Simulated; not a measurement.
# Charge state +2 of F_P in BP (F-43m), part 2 of 2

Wanted: the geometry of F_P at charge +2 in BP (F-43m), and the states that it brings. We take a cell of 54 host atoms with 1 P taken out and 1 F put in.

Plane-wave PAW DFT, r2SCAN; relaxation and single points of a defect supercell at fixed charge in a uniform background.

So far: The structure; Geometry, r2SCAN.

## 2. Geometry, r2SCAN (continued)

Level of this step: plane-wave PAW DFT, r2SCAN; relaxation of all atoms of a defect supercell at fixed charge in a uniform background; PAW set soft_1.

Step by step:

```
step  energy less that of the first step (eV)  largest force component (eV/Å)
   1                                   0.0000                          1.9100
   2                                  -1.4176                          0.9489
   3                                  -1.9235                          0.5126
   4                                  -2.1947                          0.9330
   5                                  -2.2239                          1.9536
   6                                  -2.4543                          0.3220
   7                                  -2.4700                          0.0945
   8                                  -2.4459                          0.1943
   9                                  -2.4755                          0.0168
```

Relaxation step 8 was tried and not accepted.

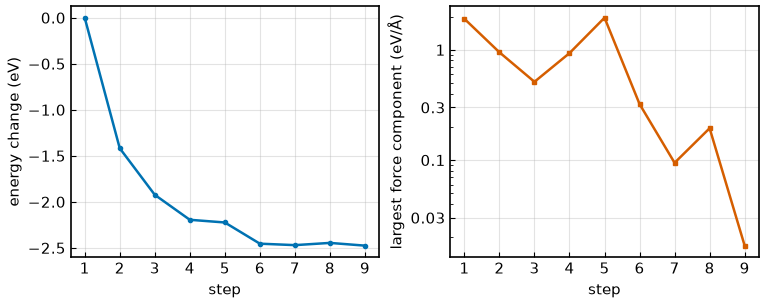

Energy and largest force along the relaxation.

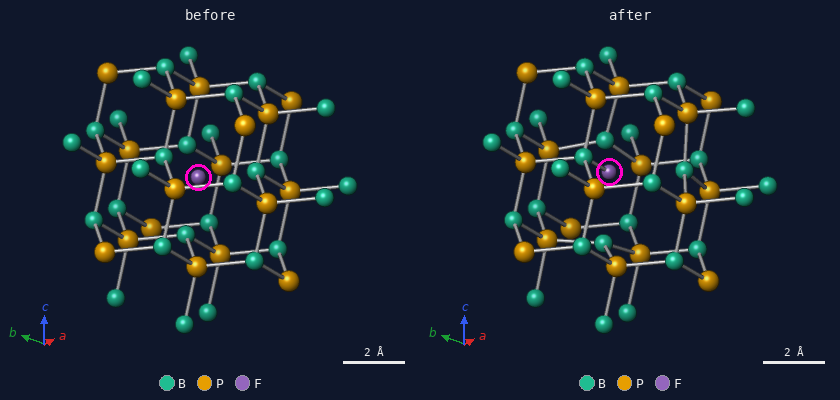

Before and after: the atoms that start within 5 Å of the centre. F10, which moves most, is ringed if it is among them.

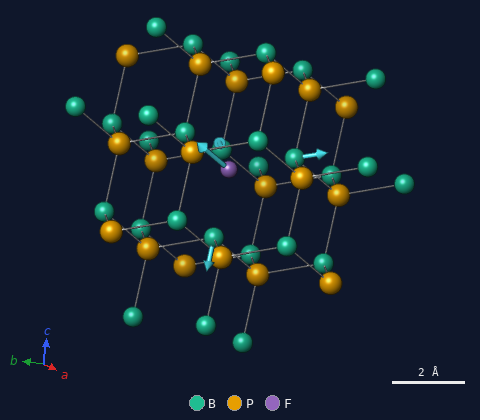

Displacements in the relaxation from the typed sites near the centre, exaggerated, the mean shift taken out; the longest in the cell stands for 0.52 Å.

The atoms that moved most (Å, from the sites as typed, ahead of the random displacement, the mean shift of all atoms taken out):

```
atom      dx      dy      dz  length
 F10   0.280  -0.308  -0.314   0.521
 B29  -0.176   0.177  -0.173   0.304
 B33  -0.174  -0.170   0.175   0.300
 B35   0.168   0.172   0.173   0.297
 P26  -0.004   0.024   0.011   0.027
 P22  -0.005   0.011   0.023   0.026
  P6   0.021   0.009   0.000   0.023
 P14   0.020   0.000   0.010   0.022
```

The largest force component ends at 0.0168 eV/Å, within the tolerance of 0.02 eV/Å. The energy fell by 2.48 eV, counted from the randomly displaced start.

Neighbours of F10 at the end:

```
atom  distance (Å)
 B17         1.436
 B29         2.477
 B33         2.480
 B35         2.506
 P46         2.786
 P48         2.810
 P52         2.813
  P4         3.225
  P8         3.229
  P6         3.251
 P14         3.261
 P12         3.274
 P16         3.279
```

Among the atoms that came to bonding distance: B17–F10 1.44 Å (from 1.96).

## 3. Single point

This run also reports how far each state near the gap is spread, and the spin density at the nuclei.

Contents of qp2_M2.point/input.yaml:

```yaml
crystal:
  checkpoint: "../qp2_M2.relax.run"
  host: checkpoint
total_charge: 2
basis:
  ecutwfc: 500
  xc_grid: 2
hamiltonian:
  xc: r2scan
  pseudopotentials: { kind: paw, paw: { folder: soft_1 } }
kpoints:
  mp_grid: { grid: [2, 2, 2], shift: [0.5, 0.5, 0.5] }
magnetization:
  spin_polarized: true
  initial_magnetization: 2
  spin_locking: { lock_magnetization: hard }
scf:
  occupations: { method: fixed }
  max_iter: 80
output:
  forces: true
  eigenvalues: true
  charged_corrections:
    epsilon: 9.31
    static_epsilon: 9.42
    defect_position: [0.25, 0.583333, 0.583333]
  eigenstates: { localisation: true }
  populations: true
  efg: {}
checkpoint:
  read: "../qp2_M2.relax.run"
  write: "../qp2_M2.point.run"
  compress: false
  write_wavefunctions: false
  write_every: 100000
```

Command:

```
dft run input.yaml --threads 4 --pin off --max-ram 7536MiB --backend cpu --events-out ev --progress --plain --runs-dir out
```

Numbers of over 12 decimals in the logs are rounded to 6 here.

The program printed:

```text
[...]
crystal.checkpoint: the structure is that of <dir>, a `relax` run, at its step 9: its result, under r2scan at a charge of 2 e; 54 atoms read, 0 with a starting moment; crystal.structure_sha256 for this input is
[...]
Crystal: 54 atoms, lattice volume = 630.129 Å³
Basis set: ecut = 500 eV, 16049 PW (Γ), exchange–correlation on 144×144×144 points (8 copies of the dense FFT grid, shifted against one another)
Bands: 163, of which v1, the nominal top of the filled ones, is band 108 counted from 1 (107 counted from 0)
Symmetry: 1 space group operations
[...]
k-points: 4 of 8 (time reversal used)
[...]
Stability of the state it starts from, as read at its close in the collinear treatment: not read, because the mixer in use, unlike msr1, does not test its closes by its own steps (another_mixer); its run was given moments
Starting moments: Σ|m| = 2 μB on 54 of 54 sites; this step starts from the density that it was given
[...]
SCF iter   1: F=—  HF=-24814.549599 eV  |F-HF|=—  |Δ(HF+E_count)|=         —  Δρ=2.57e-7 (↑2.57e-7 ↓2.27e-7)  dr2=1.54e-9  dr2_τ=1.09e-11  dr2_m=2.92e-11  M=2.000 μB ∫|m|=2.138 μB  β_m=1.20  ethr=2.25e-12  ⟨swp⟩=3.9  Hψ=3079  notcnv=0
[...]
SCF iter   2: F=-24814.549599 eV  HF=-24814.549599 eV  |F-HF|=1.27e-10  |Δ(HF+E_count)|=  1.71e-10  Δρ=1.87e-7 (↑1.87e-7 ↓1.70e-7)  dr2=1.00e-9  dr2_τ=4.86e-12  dr2_m=3.48e-12  M=2.000 μB ∫|m|=2.138 μB  ethr=1.00e-12  ⟨swp⟩=2.0  Hψ=1751  notcnv=0
SCF 1 converged in 2 iterations: F = -24814.549599 eV  dr2 = 1.00e-9
[...]
this state was not tested for a lower state beside it, because the mixer in use, unlike msr1, does not test its closes by its own steps (another_mixer; see scf.mixing.algorithm and scf.lower_state_search)
SCF converged after 2 iterations
Magnetization: 2.0000 μB (109.0000 up, 107.0000 down)
Absolute magnetization: 2.1415 μB (∫|ρ↑−ρ↓|, with the PAW one-centre terms)
[...]
Per-site moments (μB) at R_I (Å): [(0.017641, 0.805692), (0.00643101, 0.808268), (0.020237, 0.804604), [... 51 left out ...]
Free energy (F): -24814.549599 eV
[...]
Internal energy: -24814.549599 eV  (E = F + TS)
E sigma→0 (E₀):  -24814.549599 eV
Fermi energy:    8.932449 (↑ 9.265984, ↓ 8.598915) eV
[...]
--- Forces (eV/Å), atoms counted from 1 ---
  atom   1  B     -0.00347125     0.00362459     0.00254892
  atom   2  P      0.00766971    -0.00172788    -0.00480163
  [... 1 atom left out ...]
  atom   4  P      0.00488299    -0.00599999    -0.00588206
  [... 3 atoms left out ...]
  atom   8  P      0.00438755    -0.00361811    -0.01182407
  [... 1 atom left out ...]
  atom  10  F      0.00077556    -0.00227312     0.00751166
  [... 3 atoms left out ...]
  atom  14  P      0.01129540    -0.00506253    -0.00284134
  [... 1 atom left out ...]
  atom  16  P      0.00661053    -0.00610031    -0.00750106
  atom  17  B     -0.00767215    -0.00826504     0.00209386
  [... 11 atoms left out ...]
  atom  29  B     -0.00612659     0.00575500     0.00321893
  [... 3 atoms left out ...]
  atom  33  B     -0.01623221    -0.01677063     0.01420151
  [... 1 atom left out ...]
  atom  35  B     -0.00621759     0.00635396     0.00556107
  [... 16 atoms left out ...]
  atom  52  P      0.01155776    -0.00616168    -0.00305104
  [... 2 atoms left out ...]
  max |Σ_I F_I| component: 1.63e-3 eV/Å
--- PAW observables at the nuclei: V_zz in 10²¹ V/m², potentials from the cell's mean, atoms counted from 1 ---
  [... 6 lines on atoms farther from the defect left out ...]
  atom   4  P  V_zz =    +0.806096   η = 0.3596   by run symmetry: allowed
            electrostatic potential = -1494.741339 V   contact ρ = 16083.889298 e/Å³   contact ρ_s (e/Å³): all electrons -0.080414, valence -0.070545
  [... 6 lines on atoms farther from the defect left out ...]
  atom   8  P  V_zz =    +0.810687   η = 0.3821   by run symmetry: allowed
[...]
atom  10  F  V_zz =   +15.065149   η = 0.0586   by run symmetry: allowed
[...]
atom  14  P  V_zz =    +0.966563   η = 0.4767   by run symmetry: allowed
[...]
atom  16  P  V_zz =    +0.646349   η = 0.6001   by run symmetry: allowed
[...]
atom  17  B  V_zz =    +1.030131   η = 0.2400   by run symmetry: allowed
[...]
atom  29  B  V_zz =    +3.074368   η = 0.0281   by run symmetry: allowed
[...]
atom  33  B  V_zz =    +3.045566   η = 0.0280   by run symmetry: allowed
[...]
atom  35  B  V_zz =    +2.620078   η = 0.0286   by run symmetry: allowed
[...]
atom  52  P  V_zz =    +0.864555   η = 0.9433   by run symmetry: allowed
[...]
--- Charged-cell corrections in eV (Makov–Payne, q = +2.000 e, ε = 9.310 of the electrons, 9.420 with the ions) ---
[...]
E_corr1          = +1.042146  (monopole, q²α_M/2εL)
  F Makov-Payne    = n/a  (the rows are of the electrons' constant alone; dft place-levels tells what screens the charge)
[...]
--- Band table (eV; the first three rows and the last of 8) ---
[...]
[... further k-points left out ...]
--- Löwdin populations: 54 sites ---
  site symbol       q [e]    m [muB]
     0      B      3.6059     0.0282
     1      P      4.2691     0.0092
  [... 1 atom left out ...]
     3      P      4.2529    -0.0045
  [... 3 atoms left out ...]
     7      P      4.2532    -0.0048
  [... 1 atom left out ...]
     9      F      7.2983     0.0281
  [... 3 atoms left out ...]
    13      P      4.2540    -0.0058
  [... 1 atom left out ...]
    15      P      4.2503    -0.0103
    16      B      3.1360     0.0470
  [... 11 atoms left out ...]
    28      B      3.3400     0.2667
  [... 3 atoms left out ...]
    32      B      3.3425     0.2723
  [... 1 atom left out ...]
    34      B      3.3797     0.3626
  [... 16 atoms left out ...]
    51      P      4.2943     0.0219
  [... 2 atoms left out ...]
  spilling = 0.008428 (of n_electrons = 216.000000)
```

Wall time 60 s (4 threads of Arm Neoverse V1, shared host); peak memory 3 GiB; 3.8 min of CPU time.

States next to the filling edge at the first k-point, on the run's own zero (eigenstates.tsv). The participation number counts the atoms that a state is spread over, of 54; bands count from 0.

```
spin  band  energy (eV)  occupation  participation  largest share on  share
down   101        7.399        1.00           39.5               B43   0.05
down   102        7.530        1.00           45.4               P52   0.03
down   103        7.732        1.00           49.5               B53   0.03
down   104        7.829        1.00           46.6                B7   0.03
down   105        7.832        1.00           47.8                B9   0.03
down   106        8.599        1.00           48.0               B21   0.03
down   107        8.690        0.00           47.8                B9   0.03
down   108        9.407        0.00           14.4               B29   0.15
down   109       10.742        0.00           19.1               B35   0.19
down   110       10.808        0.00           34.1               B33   0.09
down   111       10.976        0.00           51.7               P36   0.03
  up   103        7.666        1.00           49.4               B53   0.03
  up   104        7.732        1.00           46.2                B7   0.03
  up   105        7.784        1.00           46.6                B9   0.03
  up   106        8.458        1.00           39.9               B33   0.06
  up   107        8.558        1.00           47.3                B9   0.03
  up   108        8.794        1.00           19.6               B35   0.13
  up   109       10.089        0.00            8.8               B35   0.30
  up   110       10.368        0.00           10.7               B29   0.21
  up   111       10.947        0.00           51.6               P36   0.03
  up   112       11.001        0.00           48.2               B29   0.04
  up   113       11.061        0.00           48.9               B35   0.04
```

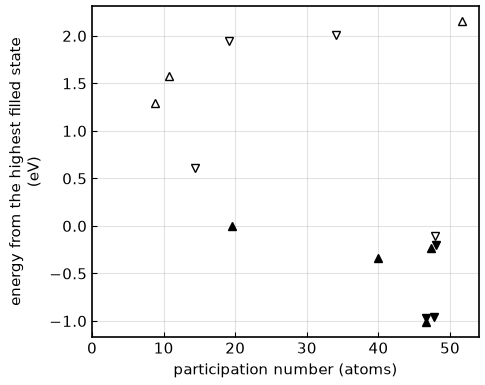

States next to the filling edge at the first k-point: energy against spread. Filled marks are occupied, open marks empty; triangles up and down are the spins.

Under r2SCAN at the first k-point of a 2×2×2 shifted mesh, the highest filled state is spin up, spread over 20 of 54 atoms, and the lowest empty one, 0.10 eV below it, is spin down, spread over 48 of 54 atoms.

Valence electrons by atom (Löwdin), nearest atoms first, with the excess over far atoms of the same element, which can also hold differences between inequivalent host sites (the log counts sites from 0):

```
atom  distance from the centre (Å)  electrons  excess
 F10                          0.53      7.298       -
 B17                          1.96      3.136  -0.459
 B35                          2.26      3.380  -0.216
 B33                          2.26      3.342  -0.253
 B29                          2.27      3.340  -0.256
  P8                          3.21      4.253  -0.012
  P4                          3.21      4.253  -0.013
 P52                          3.21      4.294   0.029
```

The largest moments in the atoms' spheres: B35 0.14, B33 0.10, B29 0.10, F10 0.03, B9 0.02, B15 0.02 μB.

Isotropic hyperfine couplings from the contact spin densities (Fermi contact term with core polarisation, no dipolar part), the largest:

```
atom  isotope  distance from the centre (Å)  contact spin density (e/Å³)  A (MHz)
 F10      19F                          0.53                         1.69    527.0
 B35      11B                          2.26                        0.351     37.3
 B33      11B                          2.26                        0.298     31.6
 B29      11B                          2.27                        0.291     30.9
 P28      31P                          3.22                       -0.134    -17.9
 P12      31P                          3.21                       -0.124    -16.6
 P16      31P                          3.21                       -0.123    -16.6
 B31      11B                          4.94                        0.143     15.2
 B23      11B                          4.94                        0.142     15.1
 B19      11B                          4.95                        0.120     12.8
```

From the caveats of place-levels on the r2SCAN run of this state at a 2×2×2 shifted mesh, each cut to its opening words:

- charge +2 (2 μB): it parts from the run at its places by a charge that spreads by about 2.1 Å along one vector (1.4 Å or more is wide), by its potential at epsilon 9.31, taken [...]
- charge +2 (2 μB): its alignment with the host at atomic sites is doubtful: the mean over the far sites moves by -0.0703 eV from their farther parts to their nearer, more than [...]
- charge +2 (2 μB): its moments are held at its close (magnetization.spin_locking), by a field of 0.466 eV a Bohr magneton, and its energy and levels are of the state that this [...]
- charge +2 (2 μB): filled levels lie above empty ones at the fixed electron count
- charge +2 (2 μB): flagged: stability check not made

## 4. What came out

```
charge                                                                 : +2
total moment                                                           : 2.00 μB, locked in the input
energy over the lowest state of this charge, uncorrected               : 0.82 eV
energy gained in the first finished relaxation of this state as set up : 2.48 eV, from the randomly displaced start
largest displacement from the ideal sites                              : 0.52 Å
neighbours of F10                                                      : B 1.44, B 2.48, B 2.48, B 2.51, P 2.79, P 2.81, P 2.81 Å
move of F10 off its site                                               : 0.52 Å
highest filled state at the first k-point                              : spin up, spread over 20 of 54 atoms
lowest empty state at the first k-point                                : 0.10 eV below it, spin down, spread over 48 of 54 atoms
```

At charge +2 the cell relaxes by 2.48 eV from its start (a figure that depends in part on that start) in its first finished relaxation; after the last one (r2SCAN) atoms stand up to 0.52 Å from the ideal sites; at the first k-point the highest filled state is spread over 20 of 54 atoms and the lowest empty one lies 0.10 eV below it. place-levels (r2SCAN) holds charge +2 at 0 μB (lowest) and 2 μB (0.67 eV over the lowest), and puts (+2/+1) at -0.15 eV (with band filling) above the valence top, with a gap of 1.41 eV. Another run of this charge, with another spin or start, lies 0.82 eV lower under r2SCAN at a 2×2×2 shifted mesh, so this is not the ground state. The energy fell by 2.475 eV from the randomly displaced start; against the sites as typed, F10 ends farthest off, by 0.52 Å, once the mean shift is taken out. Under r2SCAN the spin or a carrier reads as spread out; as far as it is, those hyperfine couplings shrink as the cell grows and aren't those of a centre alone. What this leaves open: r2SCAN makes the gap too small and tends to spread out bound carriers.

[Logs are printed without paths, hosts, clocks, repeated set-up lines and the standing remarks that a program may print on its own settings, such as how far it seeks lower states.]

[Hosts, paths, dates, database ids (printed as entryN), source tags and the programs' standing remarks are cut or masked in the printed files.]

[A defect's name tells the site on which it was built; relaxed atoms can leave that site.]

[For some hosts the program warned that the k-mesh of the response run may be too coarse for force constants and the static dielectric constant; such warnings are not shown here.]
